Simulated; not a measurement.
# Ga₂O₃: anisotropic transport of holes

Ga₂O₃, trigonal, space group R3̄c (No. 167), with a = 4.997 Å and c = 13.451 Å. The plot compares the c axis with directions perpendicular to it, at 300 K. The bands were computed in the unnamed code with r²SCAN and spin–orbit coupling on 12 × 12 × 12 k-points. The curves assume rigid bands and one relaxation time τ for all carriers.

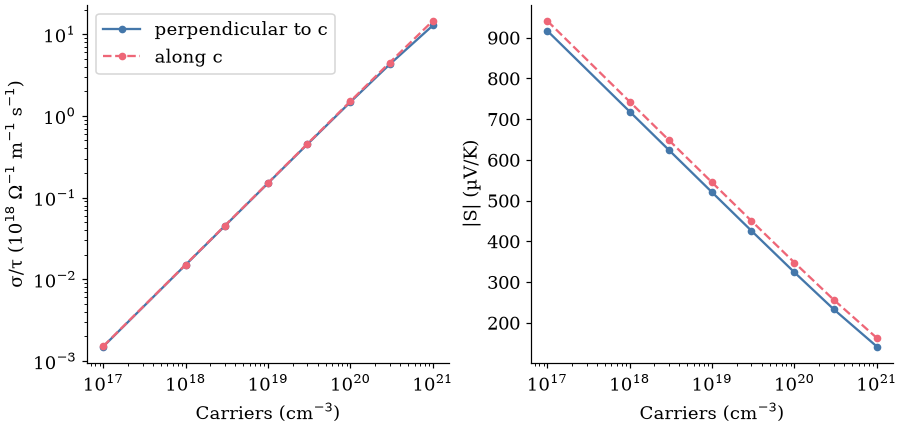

At 10²⁰ holes per cm³ σ/τ is nearly the same in both directions, while |S| differs by 24 µV/K (324 perpendicular to c, 348 along it). The ratio is that of σ/τ; a relaxation time that depends on direction would change it.

Measured cost of this study's runs, whether or not they are used above (unnamed code, r2SCAN, spin-orbit, Ga2O3, 10 atoms, k-mesh 6×6×6, cutoff 500 eV), all on 4 threads of Intel Xeon at 2.50GHz (Skylake/Cascade Lake), shared host:

| run | dense mesh | runs | wall time |
| --- | --- | --- | --- |
| SCF | – | 1 | 83 s |
| SCF, dense-mesh levels and bands, from a saved state | 12×12×12 | 1 | 7.3 min |
| SCF and states at listed k-points, from a saved state | – | 2 | 84 s to 6.3 min each |

Each time is that of one step. Some steps read the files of earlier runs, which need not all be listed here.
